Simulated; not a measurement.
**Ge₂H₄ (singlet): correlated methods under varied settings at distance Ge1–Ge2 = 7.797 Å**

Aim: run Ge₂H₄ (singlet) at one geometry under a spread of methods and options, and see what each costs and gives.

Program: an electronic-structure code, Gaussian basis. Level of theory: the settings change from run to run. These are calculated values, not measurements.

22 further runs of the same task are left out: 2 for a known fault of the program, 3 for a mislabelled method, 13 that didn't finish, 4 set aside as unsound or not needed.

## (1) The geometry

The geometry derives from a PBE0/def2-TZVP stationary point (not a proven minimum). One bond is set to the value named and the two fragments are kept rigid. No spin-orbit coupling is included. The filled d shell of Ge may be among the frozen orbitals whatever the setting's name suggests; the logs give the count.

6 atoms, charge 0, spin multiplicity 1.

Atoms are counted from 1 here; the program's logs count them from 0.

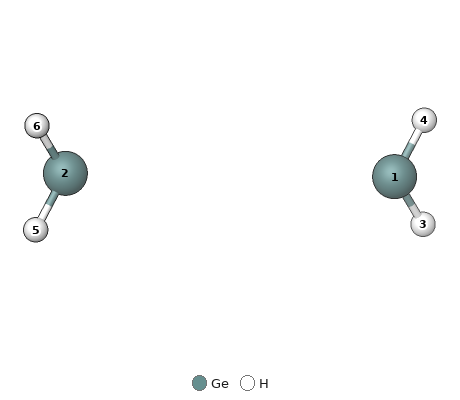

The structure; germanium teal, hydrogen white; atoms are numbered from 1 in the order of the file.

## (2) NEVPT2(12,8)/STO-3G

Input file in.yaml:

```yaml
crystal:
  periodic: [false, false, false]
  atoms:
    - {symbol: Ge, position_ang: [-0.166945, 0.000000, 3.894924]}
    - {symbol: Ge, position_ang: [0.166945, 0.000000, -3.894924]}
    - {symbol: H, position_ang: [0.357174, -1.257455, 4.611697]}
    - {symbol: H, position_ang: [0.357174, 1.257455, 4.611697]}
    - {symbol: H, position_ang: [-0.357174, -1.257455, -4.611697]}
    - {symbol: H, position_ang: [-0.357174, 1.257455, -4.611697]}
basis:
  gaussian: {orbitals: STO-3G}
hamiltonian: {pseudopotentials: {relativity: none}}
correlation: {method: sc_nevpt2, electrons: valence, active_space: {window: {electrons: 12, orbitals: 8}}}
scf: {lower_state_search: light}
```

On the command line:

```bash
$ dft run in.yaml --threads 1 --pin off --events-out ev --progress --plain --max-ram 2393MiB
```

Output:

```text
Functional definition: HF
  name "HF"
  cite "Fock, Z. Phys. 61, 126 (1930) doi:10.1007/BF01340294"
  parent pbe
  exchange = exact_x
  correlation = 0
399 factors; integrals over basis functions are off by at most 2.7e-5 eV
mean field evaluation 1: about -111719.6942 eV, gradient 6.1e0 eV
mean field evaluation 2: about -111719.6932 eV, gradient 6.0e0 eV
mean field evaluation 4: about -111719.9740 eV, gradient 2.1e-1 eV
mean field evaluation 8: about -111719.9743 eV, gradient 1.4e-6 eV
mean field -111719.97427981 eV, -4105.6333282645 hartree, gradient 3.4e-6 eV, S^2 0.000000; 0 other end points of the search recorded, 0 dependent functions left out; unrestricted orbitals would lower it
reference -111719.97427981 eV, -4105.6333282645 hartree; 34, 34 occupied and 6, 6 virtual orbitals, 399 factors
state -111720.71121334 eV, -4105.6604100725 hartree
state -111720.71121334 eV, -4105.6604100725 hartree; corrected -111721.74071689 eV, -4105.6982436300 hartree
Total energy: -111721.74071689 eV, -4105.6982436300 hartree
```

Wall time 0.78 s (1 thread of Arm Neoverse V1, shared host).

From the report: 208 determinants; active occupations 2.00, 2.00, 2.00, 2.00, 1.94, 1.94, 0.06, 0.06.

## (3) BCCD on RHF/cc-pVDZ

Edit in.yaml of step 2 so:

```diff
@@ -10,5 +10,5 @@
 basis:
-  gaussian: {orbitals: STO-3G}
-hamiltonian: {pseudopotentials: {relativity: none}}
-correlation: {method: sc_nevpt2, electrons: valence, active_space: {window: {electrons: 12, orbitals: 8}}}
-scf: {lower_state_search: light}
+  gaussian: {orbitals: cc-pVDZ}
+magnetization: {spin_polarized: false}
+correlation: {method: bccd, electrons: outside_noble_gas}
+output: {forces: true}
```

The command is unchanged.

Output:

```text
Functional definition: HF
  name "HF"
  cite "Fock, Z. Phys. 61, 126 (1930) doi:10.1007/BF01340294"
  parent pbe
  exchange = exact_x
  correlation = 0
826 factors; integrals over basis functions are off by at most 1.1e-3 eV
mean field evaluation 1: about -113004.8619 eV, gradient 9.6e0 eV
mean field evaluation 2: about -113004.8656 eV, gradient 9.6e0 eV
mean field evaluation 4: about -113005.3933 eV, gradient 5.9e-1 eV
mean field evaluation 8: about -113005.3957 eV, gradient 1.3e-6 eV
mean field evaluation 16: about -113005.3955 eV, gradient 1.4e-1 eV
mean field evaluation 32: about -113005.3959 eV, gradient 6.1e-2 eV
mean field evaluation 64: about -112985.8634 eV, gradient 7.6e-4 eV
mean field -113005.39573497 eV, -4152.8716954519 hartree, gradient 1.4e-6 eV, S^2 0.000000; 2 other end points of the search recorded, 0 dependent functions left out; unrestricted orbitals would lower it
28 core orbitals not correlated: weight in the atoms' cores, before any rotation towards them, 0.999 or more for the frozen orbitals, at most 0.000 for the correlated occupied ones
reference -113005.39573497 eV, -4152.8716954519 hartree; 6, 6 occupied and 40, 40 virtual orbitals, 826 factors
second order -4.50725758 eV of doubles, -0.00000000 eV of singles
cycle   1  -5.49360320 eV  change   -9.9e-1 eV  update   8.5e-2
cycle   2  -5.91348903 eV  change   -4.2e-1 eV  update   3.7e-2
cycle   3  -5.92461472 eV  change   -1.1e-2 eV  update   1.3e-2
cycle   4  -5.92938122 eV  change   -4.8e-3 eV  update   4.2e-3
cycle   5  -5.92856403 eV  change    8.2e-4 eV  update   1.6e-3
cycle   6  -5.92869276 eV  change   -1.3e-4 eV  update   5.1e-4
cycle   7  -5.92913138 eV  change   -4.4e-4 eV  update   1.5e-4
cycle   8  -5.92901696 eV  change    1.1e-4 eV  update   5.0e-5
cycle   9  -5.92901353 eV  change    3.4e-6 eV  update   1.9e-5
cycle  10  -5.92902971 eV  change   -1.6e-5 eV  update   9.2e-6
cycle  11  -5.92902953 eV  change    1.8e-7 eV  update   3.6e-6
cycle  12  -5.92903109 eV  change   -1.6e-6 eV  update   2.4e-6
the calculation of the forces begins
Total energy: -113011.32476606 eV, -4153.0895833255 hartree
Atom 0 at    -0.166945     0.000000     3.894924 Å, force    -1.356829     0.000000    -1.843785 eV/Å
Atom 1 at     0.166945     0.000000    -3.894924 Å, force     1.356829     0.000000     1.843785 eV/Å
Atom 2 at     0.357174    -1.257455     4.611697 Å, force     0.677669    -0.227039     0.920911 eV/Å
Atom 3 at     0.357174     1.257455     4.611697 Å, force     0.677669     0.227039     0.920911 eV/Å
Atom 4 at    -0.357174    -1.257455    -4.611697 Å, force    -0.677669    -0.227039    -0.920911 eV/Å
Atom 5 at    -0.357174     1.257455    -4.611697 Å, force    -0.677669     0.227039    -0.920911 eV/Å
Dipole moment:    -0.000000    -0.000000     0.000000 e Å
```

Run time: 6.5 s. Hardware: 1 thread of Arm Neoverse V1, shared host.

From the report: correlation -5.9290 eV; largest double amplitude 0.05.

## (4) HF/cc-pVDZ

Edit in.yaml of step 3 so:

```diff
@@ -12,3 +12,4 @@
 magnetization: {spin_polarized: false}
-correlation: {method: bccd, electrons: outside_noble_gas}
-output: {forces: true}
+hamiltonian: {xc: hf}
+scf: {lower_state_search: off}
+output: {orbitals: {seedname: orbitals}}
```

The command is unchanged.

Output:

```text
Functional definition: HF
  name "HF"
  cite "Fock, Z. Phys. 61, 126 (1930) doi:10.1007/BF01340294"
  parent pbe
  exchange = exact_x
  correlation = 0
these checks for a lower state are left out or cut short: stability, starts, cluster_reference, orbital_swaps, neighbouring_geometries, increment
826 factors; integrals over basis functions are off by at most 1.1e-3 eV
mean field evaluation 1: about -113004.8619 eV, gradient 9.6e0 eV
mean field evaluation 2: about -113004.8656 eV, gradient 9.6e0 eV
mean field evaluation 4: about -113005.3933 eV, gradient 5.9e-1 eV
mean field evaluation 8: about -113005.3957 eV, gradient 1.3e-6 eV
mean field -113005.39573497 eV, -4152.8716954519 hartree, gradient 1.4e-6 eV, S^2 0.000000; 0 other end points of the search recorded, 0 dependent functions left out
reference -113005.39573497 eV, -4152.8716954519 hartree; 34, 34 occupied and 40, 40 virtual orbitals, 826 factors
Total energy: -113005.39573497 eV, -4152.8716954519 hartree
Checks for a lower state left out: stability, starts, cluster_reference, orbital_swaps, neighbouring_geometries, increment
```

It took 1 s on 1 thread of Arm Neoverse V1, shared host.

## (5) CCSD/cc-pVDZ

Edit in.yaml of step 4 so:

```diff
@@ -12,4 +12,4 @@
 magnetization: {spin_polarized: false}
-hamiltonian: {xc: hf}
-scf: {lower_state_search: off}
-output: {orbitals: {seedname: orbitals}}
+hamiltonian: {xc: {name: r2SCAN}}
+correlation: {method: ccsd, electrons: outside_noble_gas, diis_vectors: 12}
+output: {forces: true}
```

Same command.

Output:

```text
Functional definition: r2SCAN
  name "r2SCAN"
  cite "Furness, Kaplan, Ning, Perdew & Sun, J. Phys. Chem. Lett. 11, 8208 (2020) doi:10.1021/acs.jpclett.0c02405"
  cite "Furness, Kaplan, Ning, Perdew & Sun, J. Phys. Chem. Lett. 11, 9248 (2020) doi:10.1021/acs.jpclett.0c03077"
  parent r2scan
  parameter k0 = 0.174
  parameter k1 = 0.065
  parameter a1 = 4.9479
  exchange = r2scan_x(k0 = k0, k1 = k1, a1 = a1)
  correlation = r2scan_c
826 factors; integrals over basis functions are off by at most 1.1e-3 eV
mean field evaluation 1: about -113094.4908 eV, gradient 1.2e1 eV
mean field evaluation 2: about -113094.4889 eV, gradient 1.2e1 eV
mean field evaluation 4: about -113095.0031 eV, gradient 1.4e0 eV
mean field evaluation 8: about -113095.0106 eV, gradient 4.7e-3 eV
mean field -113095.01058297 eV, -4156.1649803728 hartree, gradient 1.4e-6 eV, S^2 0.000000; 0 other end points of the search recorded, 0 dependent functions left out; unrestricted orbitals would lower it
mean field evaluation 16: about -113004.7369 eV, gradient 1.3e1 eV
unrestricted determinant -113005.67545969 eV, -4152.8819751458 hartree, S^2 0.9643
28 core orbitals not correlated: weight in the atoms' cores, before any rotation towards them, 0.999 or more for the frozen orbitals, at most 0.000 for the correlated occupied ones
reference -113004.64560173 eV, -4152.8441285638 hartree; 6, 6 occupied and 40, 40 virtual orbitals, 826 factors
second order -4.69395406 eV of doubles, -0.26565502 eV of singles
cycle   1  -5.85437690 eV  change   -9.0e-1 eV  update   7.9e-2
cycle   2  -6.22969791 eV  change   -3.8e-1 eV  update   3.4e-2
cycle   3  -6.24611284 eV  change   -1.6e-2 eV  update   1.2e-2
cycle   4  -6.25078508 eV  change   -4.7e-3 eV  update   4.8e-3
cycle   5  -6.25004645 eV  change    7.4e-4 eV  update   1.7e-3
cycle   6  -6.25021292 eV  change   -1.7e-4 eV  update   5.0e-4
cycle   7  -6.25041171 eV  change   -2.0e-4 eV  update   1.4e-4
cycle   8  -6.25042468 eV  change   -1.3e-5 eV  update   6.7e-5
cycle   9  -6.25039797 eV  change    2.7e-5 eV  update   3.1e-5
cycle  10  -6.25038785 eV  change    1.0e-5 eV  update   1.1e-5
cycle  11  -6.25039375 eV  change   -5.9e-6 eV  update   2.5e-6
the calculation of the forces begins
mean field evaluation 32: about -113095.0106 eV, gradient 1.4e-6 eV
Total energy: -113010.89599548 eV, -4153.0738262973 hartree
Atom 0 at    -0.166945     0.000000     3.894924 Å, force    -1.362560    -0.000000    -1.851295 eV/Å
Atom 1 at     0.166945     0.000000    -3.894924 Å, force     1.362560     0.000000     1.851295 eV/Å
Atom 2 at     0.357174    -1.257455     4.611697 Å, force     0.680516    -0.235478     0.924663 eV/Å
Atom 3 at     0.357174     1.257455     4.611697 Å, force     0.680516     0.235478     0.924663 eV/Å
Atom 4 at    -0.357174    -1.257455    -4.611697 Å, force    -0.680516    -0.235478    -0.924663 eV/Å
Atom 5 at    -0.357174     1.257455    -4.611697 Å, force    -0.680516     0.235478    -0.924663 eV/Å
Dipole moment:    -0.000000    -0.000000    -0.000000 e Å
```

Wall time 12 s (1 thread of Arm Neoverse V1, shared host).

From the report: correlation -6.2504 eV; T1 0.018; largest double amplitude 0.05. The orbitals are Kohn-Sham ones, so correlation energy and T1 don't compare with those on Hartree-Fock orbitals.

## (6) MP2 on RHF/cc-pVDZ

Edit in.yaml of step 5 so:

```diff
@@ -12,4 +12,2 @@
 magnetization: {spin_polarized: false}
-hamiltonian: {xc: {name: r2SCAN}}
-correlation: {method: ccsd, electrons: outside_noble_gas, diis_vectors: 12}
-output: {forces: true}
+correlation: {method: mp2, electrons: valence}
```

Launched as before.

Output:

```text
Functional definition: HF
  name "HF"
  cite "Fock, Z. Phys. 61, 126 (1930) doi:10.1007/BF01340294"
  parent pbe
  exchange = exact_x
  correlation = 0
826 factors; integrals over basis functions are off by at most 1.1e-3 eV
mean field evaluation 1: about -113004.8619 eV, gradient 9.6e0 eV
mean field evaluation 2: about -113004.8656 eV, gradient 9.6e0 eV
mean field evaluation 4: about -113005.3933 eV, gradient 5.9e-1 eV
mean field evaluation 8: about -113005.3957 eV, gradient 1.3e-6 eV
mean field evaluation 16: about -113004.1927 eV, gradient 1.1e1 eV
mean field -113005.39573497 eV, -4152.8716954519 hartree, gradient 1.4e-6 eV, S^2 0.000000; 2 other end points of the search recorded, 0 dependent functions left out; unrestricted orbitals would lower it
mean field evaluation 32: about -113005.5123 eV, gradient 5.0e0 eV
18 core orbitals not correlated: weight in the atoms' cores, before any rotation towards them, 1.000 or more for the frozen orbitals, at most 0.000 for the correlated occupied ones
reference -113005.39573497 eV, -4152.8716954519 hartree; 16, 16 occupied and 40, 40 virtual orbitals, 826 factors
second order -5.47733760 eV of doubles, -0.00000000 eV of singles
Total energy: -113010.87307257 eV, -4153.0729838959 hartree
```

Wall time 2.5 s (1 thread of Arm Neoverse V1, shared host).

(Continued in part 2 of 2.)
